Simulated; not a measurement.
# MgTaAuC2: a trial structure relaxed, part 3 of 3

Where does this trial cell of MgTaAuC2 go when cell and atoms are let free?

DFT PBE, scalar-relativistic, plane waves, PAW. The steps go on from the part before.

### Step 4. Final relaxation

The end of the coarse run is made exact in the group found at a tolerance of 0.06 Å and reduced to its primitive cell.

Contents of input.yaml:

```yaml
crystal:
  lattice:
    - [4.1221410258, 0.0, 0.0]
    - [0.0, 4.1221410258, 0.0]
    - [0.0, 0.0, 5.3411907898]
  atoms:
    - { symbol: Mg, position: [0.0, 0.0, 0.0] }
    - { symbol: Ta, position: [0.5, 0.5, 0.5] }
    - { symbol: C, position: [0.0, 0.5, 0.5] }
    - { symbol: C, position: [0.5, 0.0, 0.5] }
    - { symbol: Au, position: [0.5, 0.5, 0.0] }
basis:
  ecutwfc: 420
kpoints:
  mp_grid: { grid: [10, 10, 8] }
hamiltonian:
  xc: pbe
scf:
  occupations: { method: gaussian, width: 0.1 }
output:
  forces: true
  stress: true
  eigenvalues: true
  write_density: true
  write_potential: true
  elf: true
  volumetric_format: npy
relax:
  adjacent_minimum: "off"
  f_tol: 0.01
  max_steps: 80
  cell: { stress_tol: 0.05 }
```

Command:

```
$ dft run input.yaml --threads 1 --pin off --max-ram 2048MiB --backend cpu --events-out ev --progress --plain --runs-dir out
```

The program printed:

```text
Warning: RAYON_NUM_THREADS=1 ignored (pool sized by the plan → 1); use --threads N
Engine: dft, aarch64-unknown-linux-gnu
Pseudopotentials: kind: paw
Pseudopotential: Mg, paw, valence charge 10, recommended cutoff 420 eV (normal), Mg.paw
Pseudopotential: Ta, paw, valence charge 13, recommended cutoff 420 eV (normal), Ta.paw
Pseudopotential: C, paw, valence charge 4, recommended cutoff 420 eV (normal), C.paw
Pseudopotential: Au, paw, valence charge 19, recommended cutoff 420 eV (normal), Au.paw
Functional definition: PBE
  parameter kappa = 0.804
  parameter beta = 0.06672455060314922
  exchange = pbe_x(kappa = kappa, mu = beta*pi^2/3)
  correlation = pbe_c(beta = beta)
Crystal: 5 atoms, lattice volume = 90.758 Å³
Basis set: ecut = 420 eV, 1801 PW (Γ), exchange–correlation on 60×60×72 points (8 copies of the dense FFT grid, shifted against one another)
Bands: 30, of which v1, the nominal top of the filled ones, is band 25 counted from 1 (24 counted from 0)
Symmetry: 16 space group operations
Space group: P4/mmm (ITA 123), of the structure as read, at distance tolerance 4.5e-5 Å
k-points: 105 of 800
Non-local potential: Mg, projectors of the file, l = 0: 3, l = 1: 2, l = 2: 1
Non-local potential: Ta, projectors of the file, l = 0: 3, l = 1: 2, l = 2: 2, l = 3: 1
Non-local potential: C, projectors of the file, l = 0: 2, l = 1: 2, l = 2: 1
Non-local potential: Au, projectors of the file, l = 0: 3, l = 1: 2, l = 2: 2, l = 3: 1
PAW form: soft (Blöchl's): semilocal exchange-correlation on the pseudo side does not see the compensation charge
PAW one-centre angular grid: Mg, 110 points (default); XC on 64 Gauss nodes
PAW one-centre angular grid: Ta, 590 points (default); XC on 64 Gauss nodes
PAW one-centre angular grid: C, 110 points (default); XC on 64 Gauss nodes
PAW one-centre angular grid: Au, 590 points (default); XC on 64 Gauss nodes
Initial density: superposition of atomic densities (neutral atoms: chi_scale 0, normalization atom), corrected by the library's trained network
Initial wavefunctions: pseudopotential atomic-orbital guess
Functional: x = pbe(κ = 0.804, μ = 0.2195149727645171), c = pbe(β = 0.06672455060314922)
SCF iter   1: F=—  HF=-25501.827352 eV  |F-HF|=—  |Δ(HF+E_count)|=         —  Δρ=9.88e-3  dr2=7.79e-2  ethr=1.77e-3  ⟨swp⟩=5.5  Hψ=12273  notcnv=0
preconditioner: auto → Kerker (q_TF=auto, 2.470 Å⁻¹)  [metal: Δε(μ)=0.023 eV  Ē_g=6.407 eV  σ=0.100 eV  W_gap=0.13  n_scr=28 (ndim 8)  ℏωp=19.9 eV  f_vac=0.002  D(μ)=2.46/eV (n_scr^D=18)]
SCF iter   2: F=—  HF=-25501.814309 eV  |F-HF|=—  |Δ(HF+E_count)|=   1.30e-2  Δρ=5.17e-3  dr2=2.25e-2  ethr=1.56e-4  ⟨swp⟩=1.9  Hψ=4249  notcnv=0  defer=1
SCF iter   3: F=—  HF=-25501.808966 eV  |F-HF|=—  |Δ(HF+E_count)|=   5.34e-3  Δρ=8.70e-4  dr2=1.34e-3  ethr=4.51e-5  ⟨swp⟩=2.1  Hψ=4371  notcnv=0  defer=2
SCF iter   4: F=—  HF=-25501.808700 eV  |F-HF|=—  |Δ(HF+E_count)|=   2.66e-4  Δρ=2.98e-4  dr2=1.47e-4  ethr=2.67e-6  ⟨swp⟩=2.1  Hψ=4228  notcnv=0  defer=1
SCF iter   5: F=—  HF=-25501.808694 eV  |F-HF|=—  |Δ(HF+E_count)|=   6.68e-6  Δρ=8.88e-5  dr2=1.21e-5  ethr=2.94e-7  ⟨swp⟩=2.2  Hψ=4455  notcnv=0  defer=1
SCF iter   6: F=—  HF=-25501.808788 eV  |F-HF|=—  |Δ(HF+E_count)|=   9.41e-5  Δρ=3.27e-5  dr2=1.41e-6  ethr=2.42e-8  ⟨swp⟩=2.0  Hψ=5519  notcnv=0  defer=2
SCF iter   7: F=—  HF=-25501.808788 eV  |F-HF|=—  |Δ(HF+E_count)|=   4.07e-7  Δρ=1.30e-5  dr2=3.09e-7  ethr=2.81e-9  ⟨swp⟩=2.0  Hψ=5413  notcnv=0  defer=2
SCF iter   8: F=-25501.808788 eV  HF=-25501.808788 eV  |F-HF|=1.35e-8  |Δ(HF+E_count)|=   1.07e-7  Δρ=3.98e-6  dr2=3.07e-8  ethr=2.00e-10  ⟨swp⟩=11.2  Hψ=21899  notcnv=0
the search or the solves at the SCF's close seem to have found levels that the self-consistency loop had missed (the run counts 1). By its estimate they hold under 1e-12 electrons; where the run keeps them, the occupations were computed again with them
SCF 1 converged in 8 iterations: F = -25501.808788 eV  dr2 = 3.07e-8
relax step   1: F+E_penalty+E_count = -25501.80878829 eV  Δ(F+E_penalty+E_count) = +0.000e0 eV  max|allowed force component| = 1.019e-28 eV/Å  Δτ_max = 0.0000 Å  P = +1.003 GPa  Ω = 90.758 Å³  (8 SCF iters, dr2 threshold 1.00e-7 eV, accepted)
Crystal: 5 atoms, lattice volume = 91.543 Å³
Initial density: handed on by an earlier stage of this run
Initial wavefunctions: those handed on with the density
iter 1 solved again at ethr=1.18e-5 eV; its pass at ethr=3.10e-3 eV (dr2=5.89e-3 eV) is discarded
SCF iter   1: F=—  HF=-25501.813513 eV  |F-HF|=—  |Δ(HF+E_count)|=         —  Δρ=1.70e-3  dr2=5.98e-3  ethr=1.18e-5  ⟨swp⟩=1.8  Hψ=15525  notcnv=0
preconditioner: auto → Kerker (q_TF=auto, 2.467 Å⁻¹)  [metal: Δε(μ)=0.021 eV  Ē_g=6.341 eV  σ=0.100 eV  W_gap=0.12  n_scr=28 (ndim 8)  ℏωp=19.8 eV  f_vac=0.004  D(μ)=2.59/eV (n_scr^D=18)]
SCF iter   2: F=—  HF=-25501.812686 eV  |F-HF|=—  |Δ(HF+E_count)|=   8.28e-4  Δρ=7.86e-4  dr2=1.42e-3  ethr=1.18e-5  ⟨swp⟩=1.1  Hψ=3162  notcnv=0
SCF iter   3: F=—  HF=-25501.812397 eV  |F-HF|=—  |Δ(HF+E_count)|=   2.89e-4  Δρ=1.54e-4  dr2=3.63e-5  ethr=2.84e-6  ⟨swp⟩=2.0  Hψ=4384  notcnv=0
SCF iter   4: F=—  HF=-25501.812477 eV  |F-HF|=—  |Δ(HF+E_count)|=   8.04e-5  Δρ=4.53e-5  dr2=2.63e-6  ethr=7.26e-8  ⟨swp⟩=2.0  Hψ=4691  notcnv=0
iter 5 did not close the SCF: its close was put off for the readings that it lacked (scf_convergence_deferred on its scf_iter line)
SCF iter   5: F=-25501.812477 eV  HF=-25501.812478 eV  |F-HF|=5.06e-8  |Δ(HF+E_count)|=   2.38e-7  Δρ=1.35e-5  dr2=3.72e-7  ethr=5.26e-9  ⟨swp⟩=2.0  Hψ=4210  notcnv=0
SCF iter   6: F=-25501.812478 eV  HF=-25501.812478 eV  |F-HF|=1.37e-8  |Δ(HF+E_count)|=   5.99e-8  Δρ=4.98e-6  dr2=4.26e-8  ethr=7.44e-10  ⟨swp⟩=6.9  Hψ=21493  notcnv=0
SCF 2 converged in 6 iterations: F = -25501.812478 eV  dr2 = 4.26e-8
relax step   2: F+E_penalty+E_count = -25501.81247758 eV  Δ(F+E_penalty+E_count) = -3.689e-3 eV  max|allowed force component| = 2.703e-28 eV/Å  Δτ_max = 0.0000 Å  P = -0.086 GPa  Ω = 91.543 Å³  energy of the carried Pulay correction = -7.149e-4 eV  (6 SCF iters, dr2 threshold 5.00e-7 eV, accepted)
Crystal: 5 atoms, lattice volume = 91.364 Å³
iter 1 solved again at ethr=7.96e-7 eV; its pass at ethr=3.10e-3 eV (dr2=3.98e-4 eV) is discarded
SCF iter   1: F=—  HF=-25501.812627 eV  |F-HF|=—  |Δ(HF+E_count)|=         —  Δρ=3.78e-4  dr2=4.37e-4  ethr=7.96e-7  ⟨swp⟩=2.6  Hψ=15215  notcnv=0
preconditioner: auto → Kerker (q_TF=auto, 2.468 Å⁻¹)  [metal: Δε(μ)=0.025 eV  Ē_g=6.330 eV  σ=0.100 eV  W_gap=0.14  n_scr=28 (ndim 8)  ℏωp=19.8 eV  f_vac=0.003  D(μ)=2.41/eV (n_scr^D=18)]
SCF iter   2: F=—  HF=-25501.812579 eV  |F-HF|=—  |Δ(HF+E_count)|=   4.72e-5  Δρ=1.89e-4  dr2=1.34e-4  ethr=7.96e-7  ⟨swp⟩=1.4  Hψ=3213  notcnv=0
SCF iter   3: F=—  HF=-25501.812555 eV  |F-HF|=—  |Δ(HF+E_count)|=   2.47e-5  Δρ=4.91e-5  dr2=9.81e-6  ethr=2.69e-7  ⟨swp⟩=2.0  Hψ=4038  notcnv=0
SCF iter   4: F=—  HF=-25501.812640 eV  |F-HF|=—  |Δ(HF+E_count)|=   8.53e-5  Δρ=1.71e-5  dr2=6.53e-7  ethr=1.96e-8  ⟨swp⟩=2.0  Hψ=4372  notcnv=0
iter 5 did not close the SCF: its close was put off for the readings that it lacked (scf_convergence_deferred on its scf_iter line)
SCF iter   5: F=-25501.812640 eV  HF=-25501.812640 eV  |F-HF|=1.00e-8  |Δ(HF+E_count)|=   1.71e-7  Δρ=6.36e-6  dr2=6.22e-8  ethr=1.31e-9  ⟨swp⟩=2.2  Hψ=4227  notcnv=0
SCF iter   6: F=-25501.812640 eV  HF=-25501.812640 eV  |F-HF|=1.30e-9  |Δ(HF+E_count)|=   4.13e-9  Δρ=1.99e-6  dr2=5.46e-9  ethr=1.24e-10  ⟨swp⟩=6.1  Hψ=19764  notcnv=0
SCF 3 converged in 6 iterations: F = -25501.812640 eV  dr2 = 5.46e-9
relax step   3: F+E_penalty+E_count = -25501.81263986 eV  Δ(F+E_penalty+E_count) = -1.623e-4 eV  max|allowed force component| = 1.582e-29 eV/Å  Δτ_max = 0.0000 Å  P = +0.064 GPa  Ω = 91.364 Å³  energy of the carried Pulay correction = -5.734e-4 eV  (6 SCF iters, dr2 threshold 9.18e-8 eV, accepted)
Crystal: 5 atoms, lattice volume = 91.442 Å³
iter 1 solved again at ethr=1.54e-7 eV; its pass at ethr=3.10e-3 eV (dr2=7.70e-5 eV) is discarded
SCF iter   1: F=—  HF=-25501.812546 eV  |F-HF|=—  |Δ(HF+E_count)|=         —  Δρ=1.67e-4  dr2=8.45e-5  ethr=1.54e-7  ⟨swp⟩=2.5  Hψ=15217  notcnv=0
preconditioner: auto → Kerker (q_TF=auto, 2.467 Å⁻¹)  [metal: Δε(μ)=0.015 eV  Ē_g=6.332 eV  σ=0.100 eV  W_gap=0.08  n_scr=28 (ndim 8)  ℏωp=19.8 eV  f_vac=0.004  D(μ)=2.45/eV (n_scr^D=18)]
SCF iter   2: F=—  HF=-25501.812629 eV  |F-HF|=—  |Δ(HF+E_count)|=   8.29e-5  Δρ=8.27e-5  dr2=2.56e-5  ethr=1.54e-7  ⟨swp⟩=1.4  Hψ=3202  notcnv=0
SCF iter   3: F=—  HF=-25501.812619 eV  |F-HF|=—  |Δ(HF+E_count)|=   1.05e-5  Δρ=2.10e-5  dr2=1.92e-6  ethr=5.11e-8  ⟨swp⟩=2.0  Hψ=3991  notcnv=0
SCF iter   4: F=—  HF=-25501.812618 eV  |F-HF|=—  |Δ(HF+E_count)|=   4.39e-7  Δρ=7.63e-6  dr2=1.14e-7  ethr=3.85e-9  ⟨swp⟩=2.0  Hψ=4327  notcnv=0
iter 5 did not close the SCF: its close was put off for the readings that it lacked (scf_convergence_deferred on its scf_iter line)
SCF iter   5: F=-25501.812618 eV  HF=-25501.812618 eV  |F-HF|=2.15e-9  |Δ(HF+E_count)|=   3.16e-8  Δρ=2.68e-6  dr2=9.82e-9  ethr=2.27e-10  ⟨swp⟩=2.0  Hψ=4361  notcnv=0
SCF iter   6: F=-25501.812618 eV  HF=-25501.812618 eV  |F-HF|=7.28e-11  |Δ(HF+E_count)|=  7.97e-10  Δρ=8.48e-7  dr2=9.94e-10  ethr=1.96e-11  ⟨swp⟩=5.6  Hψ=18587  notcnv=0
SCF 4 converged in 6 iterations: F = -25501.812618 eV  dr2 = 9.94e-10
relax step   4: F+E_penalty+E_count = -25501.81261816 eV  Δ(F+E_penalty+E_count) = +2.170e-5 eV  max|allowed force component| = 9.821e-30 eV/Å  Δτ_max = 0.0000 Å  P = -0.000 GPa  Ω = 91.442 Å³  energy of the carried Pulay correction = -6.346e-4 eV  (6 SCF iters, dr2 threshold 6.05e-8 eV, accepted)
Initial wavefunctions: pseudopotential atomic-orbital guess (no wavefunctions were taken with the density)
iter 1 solved again at ethr=8.69e-8 eV; its pass at ethr=3.10e-3 eV (dr2=4.34e-5 eV) is discarded
SCF iter   1: F=—  HF=-25501.813108 eV  |F-HF|=—  |Δ(HF+E_count)|=         —  Δρ=8.92e-5  dr2=2.64e-7  ethr=8.69e-8  ⟨swp⟩=3.9  Hψ=20583  notcnv=0
preconditioner: auto → Kerker (q_TF=auto, 2.467 Å⁻¹)  [metal: Δε(μ)=0.020 eV  Ē_g=6.330 eV  σ=0.100 eV  W_gap=0.11  n_scr=28 (ndim 8)  ℏωp=19.8 eV  f_vac=0.004  D(μ)=2.44/eV (n_scr^D=18)]
SCF iter   2: F=—  HF=-25501.813264 eV  |F-HF|=—  |Δ(HF+E_count)|=   1.56e-4  Δρ=4.56e-5  dr2=6.89e-8  ethr=5.28e-10  ⟨swp⟩=2.7  Hψ=5690  notcnv=0
SCF iter   3: F=—  HF=-25501.813284 eV  |F-HF|=—  |Δ(HF+E_count)|=   2.03e-5  Δρ=1.90e-6  dr2=2.11e-9  ethr=1.38e-10  ⟨swp⟩=2.0  Hψ=4510  notcnv=0
SCF iter   4: F=—  HF=-25501.813284 eV  |F-HF|=—  |Δ(HF+E_count)|=   1.04e-8  Δρ=6.57e-7  dr2=3.80e-10  ethr=4.22e-12  ⟨swp⟩=2.3  Hψ=5203  notcnv=0
iter 5 did not close the SCF: its close was put off for the readings that it lacked (scf_convergence_deferred on its scf_iter line)
SCF iter   5: F=-25501.813284 eV  HF=-25501.813284 eV  |F-HF|=0.00e0  |Δ(HF+E_count)|=  8.00e-10  Δρ=1.23e-7  dr2=2.87e-11  ethr=1.00e-12  ⟨swp⟩=2.0  Hψ=4208  notcnv=0
SCF iter   6: F=-25501.813284 eV  HF=-25501.813284 eV  |F-HF|=1.46e-11  |Δ(HF+E_count)|=  3.64e-12  Δρ=6.14e-8  dr2=1.02e-11  ethr=1.00e-12  ⟨swp⟩=4.5  Hψ=13800  notcnv=0
SCF 5 converged in 6 iterations: F = -25501.813284 eV  dr2 = 1.02e-11
relax step   5: F+E_penalty+E_count = -25501.81328438 eV  Δ(F+E_penalty+E_count) = -6.662e-4 eV  max|allowed force component| = 2.507e-29 eV/Å  Δτ_max = 0.0000 Å  P = +0.009 GPa  Ω = 91.442 Å³  stress off target by 1.30e-2 GPa  SCF on the basis re-selected at this cell (its energy is not comparable with the rows above)  (6 SCF iters)
basis re-selected at this cell: Δ(F+E_penalty+E_count) = -6.662e-4 eV, ΔP = +0.009 GPa vs the last step (what re-selecting the basis moved, of the pressure what is left beyond the Pulay correction that the steps carried, after the strain that the cell walked since its last selection, with what the two solves' SCF thresholds leave and, on support functions, any second-order correction that the steps lacked; it is no measure of the basis error at this ecutwfc). This SCF's stress stands 1.30e-2 GPa from its target on what of the cell is left free (relax.cell.stress_tol is 5.00e-2 GPa) and its largest allowed force component is 2.51e-29 eV/Å (relax.f_tol is 1.00e-2 eV/Å): within both
SCF converged after 6 iterations
Free energy (F): -25501.813284 eV
Harris-Foulkes:  -25501.813284 eV  (|F-HF|=1.46e-11)
Internal energy: -25501.801088 eV  (E = F + TS)
E sigma→0 (E₀):  -25501.807186 eV
Entropy (-TS):   -0.012196 eV (-2.439 meV/atom)
Fermi energy:    9.460968 eV
--- Per-component energies (eV) ---
  E_band       = -948.416847
  E_kinetic    = 1208.257102
  E_local      = -5505.941757  (includes V_loc(G=0)·N_el)
  E_nonlocal   = 238.440239
  E_hartree    = 2127.821091
  E_xc         = -566.243854
  E_vxc        = -628.341861  (∫ρ·V_xc dr)
  E_paw        = -18593.218677  (= ΣΔE_a)
  E_vpaw       = -516.474232  (= ΣTr[D̂ρ^β])
  E_aug_tail   = 0.001609  (compensation charges beyond the density's cutoff)
  E_ewald      = -4410.916841
  E_smearing   = -0.012196  (= −TS)
  E_closure    = 0.000000  (closes the sum)
  Σ components = -25501.813284   (vs F -25501.813284, Δ=0.00e0)
--- Forces (eV/Å), atoms counted from 1 ---
  atom   1  Mg    -0.00000000    -0.00000000     0.00000000
  atom   2  Ta     0.00000000    -0.00000000     0.00000000
  atom   3  C     -0.00000000    -0.00000000     0.00000000
  atom   4  C     -0.00000000     0.00000000     0.00000000
  atom   5  Au    -0.00000000    -0.00000000     0.00000000
  max |Σ_I F_I| component: 3.24e-29 eV/Å
--- Stress (GPa, compression-positive) ---
        0.013032      -0.000000       0.000000
       -0.000000       0.013032      -0.000000
        0.000000      -0.000000      -0.000030
  P = ⅓ Tr σ = 0.0087 GPa (0.087 kbar)
--- Band table (eV; the first three rows and the last of 105) ---
  k-point 0: bands = ["-96.2482", "-67.6267", "-57.8210", "-47.7825", "-47.6341", "-47.6341", "-34.3932", "-34.3735", "-34.3735", "-24.5499", "-24.4122", "-24.4122", "-1.5414", "0.2261", "3.7329", "4.1900", "4.9586", "4.9586", "5.1092", "5.2620", "6.9364", "8.3263", "8.3263", "9.9622", "11.0061", "11.1825", "11.1825", "11.4958", "11.4958", "13.2220"]
  k-point 1: bands = ["-96.2482", "-67.6267", "-57.8211", "-47.7822", "-47.6341", "-47.6341", "-34.3932", "-34.3735", "-34.3735", "-24.5531", "-24.4122", "-24.4122", "-1.5207", "0.2305", "3.8050", "4.1042", "4.9882", "4.9882", "5.0868", "5.2636", "7.1481", "8.3575", "8.3575", "9.9840", "10.9994", "11.1391", "11.1391", "11.2549", "11.2549", "13.1228"]
  k-point 2: bands = ["-96.2482", "-67.6267", "-57.8213", "-47.7815", "-47.6341", "-47.6341", "-34.3932", "-34.3735", "-34.3735", "-24.5609", "-24.4124", "-24.4124", "-1.4700", "0.2411", "3.6690", "4.2916", "5.0335", "5.0619", "5.0619", "5.2677", "7.6404", "8.4510", "8.4510", "10.0354", "10.6203", "10.6203", "10.9833", "11.2097", "11.2097", "12.1243"]
  k-point 104: bands = ["-96.2482", "-67.6267", "-57.8216", "-47.7804", "-47.6348", "-47.6348", "-34.3932", "-34.3739", "-34.3739", "-24.5668", "-24.4278", "-24.4278", "1.2356", "1.2356", "4.5882", "4.8615", "5.0070", "5.1926", "5.2833", "5.2833", "5.5893", "5.7124", "6.2419", "6.2419", "7.1608", "9.0630", "11.1735", "11.6653", "11.6653", "12.1228"]
--- Relaxed structure (4 steps of the walk, 4 accepted, 1 SCFs on fresh bases) ---
  F+E_penalty+E_count = -25501.81328438 eV   max|allowed force component| = 2.507e-29 eV/Å   (the final SCF, on the basis selected at the relaxed cell)
  cell:  # Å, volume = 91.4417 Å³
    - [4.142587090276985, 8.970957324488009e-35, -7.06635407713517e-34]
    - [7.96344980958397e-34, 4.142587090276985, -7.949648336777065e-34]
    - [-4.578051196942633e-34, -1.0300615193120922e-33, 5.32844839469286]
  atoms:
    - { symbol: Mg, position: [-1.6903798895385196e-34, -3.3535529068923155e-34, -8.552521837577959e-35] }
    - { symbol: Ta, position: [0.5, 0.5, 0.5] }
    - { symbol: C, position: [8.5747564115994e-35, 0.5, 0.5] }
    - { symbol: C, position: [0.5, 2.0623209529145874e-34, 0.5] }
    - { symbol: Au, position: [0.5, 0.5, 6.02564038556629e-35] }
```

Wall time 88 s (1 thread of Arm Neoverse V2, shared host); peak memory 0.52 GiB.

Relaxation path:

```
step  E - E(step 1) (eV/cell)  largest force component (eV/Å)  pressure (GPa)  volume (Å³)
   1                   0.0000                          0.0000            1.00        90.76
   2                  -0.0037                          0.0000           -0.09        91.54
   3                  -0.0039                          0.0000            0.06        91.36
   4                  -0.0038                          0.0000            0.00        91.44
   5                  -0.0045                          0.0000            0.01        91.44
```

Step 1 is the start. Step 5 repeats the geometry before it on a plane-wave basis chosen anew for that cell, so its energy need not be comparable with the rows above.

|  | before | after | change |
| --- | --- | --- | --- |
| a (Å) | 4.122 | 4.143 | +0.5 % |
| b (Å) | 4.122 | 4.143 | +0.5 % |
| c (Å) | 5.341 | 5.328 | -0.2 % |
| volume (Å³/atom) | 18.15 | 18.29 | +0.8 % |
| shortest distance (Å) | 2.061 | 2.071 | +0.5 % |
| space group (0.01 Å) | P4/mmm | P4/mmm | same |

Forces and stress were held to the start's 16 operations: a distortion of lower symmetry was not tested.

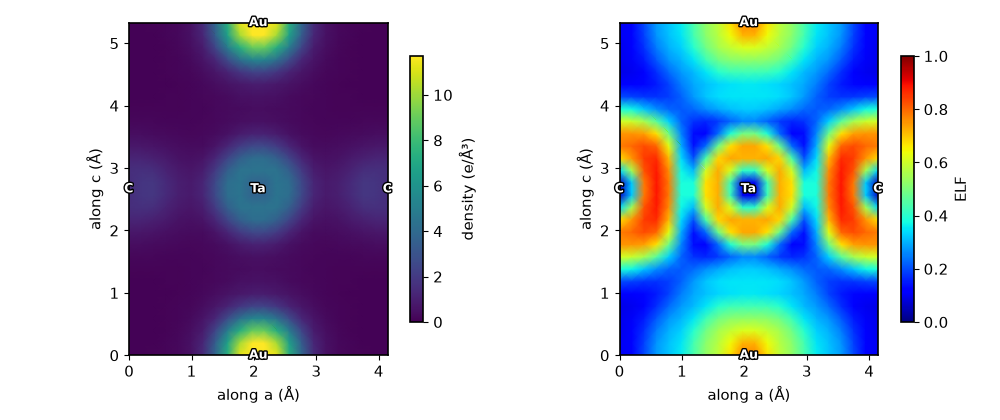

Density (left) and ELF (right) in a lattice plane of the grid's cell (edges 4.14 and 5.33 Å, at 0.500 of the third edge), which holds Ta and C and Au. Only atoms in the plane are labelled; the density scale stops at 11.71 e/Å³. Both are smooth fields of the valence electrons: close to the nuclei they are not physical.

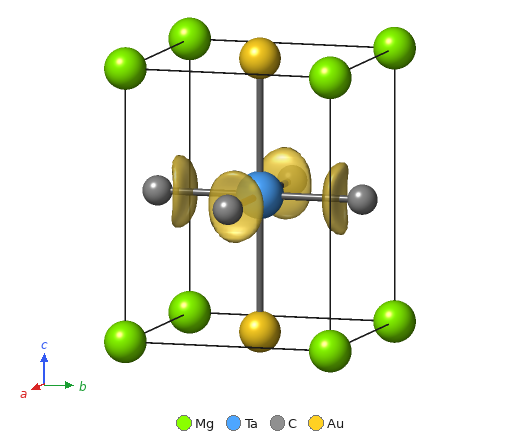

Surface of ELF = 0.83, drawn in one cell.

Outside the cores ELF peaks at 0.89 in the shell around C, 0.6 Å from C.

### Step 5. Results

What follows sums up all 3 parts. Changes of volume or cell count from the first structure of part 1.

```
                              quantity                                                                      value
symmetry at the end (tolerance 0.05 Å)                                               space group P4/mmm (No. 123)
                     conventional cell  a = 4.143 Å, b = 4.143 Å, c = 5.328 Å, α = 90.00°, β = 90.00°, γ = 90.00°
                                volume                                                              18.29 Å³/atom
              energy over the elements                                                              +1.09 eV/atom
                       gap on the mesh                                                               none (metal)
```

In words: The space group P4/mmm (No. 123) is kept, and the volume per atom grows by 15.7 % from the first guess. The formation energy is positive, so the separate elements lie lower. No finished test with a distortion of lower symmetry is shown, so the end may be a saddle point. Spin-orbit coupling is left out for Au, Ta.
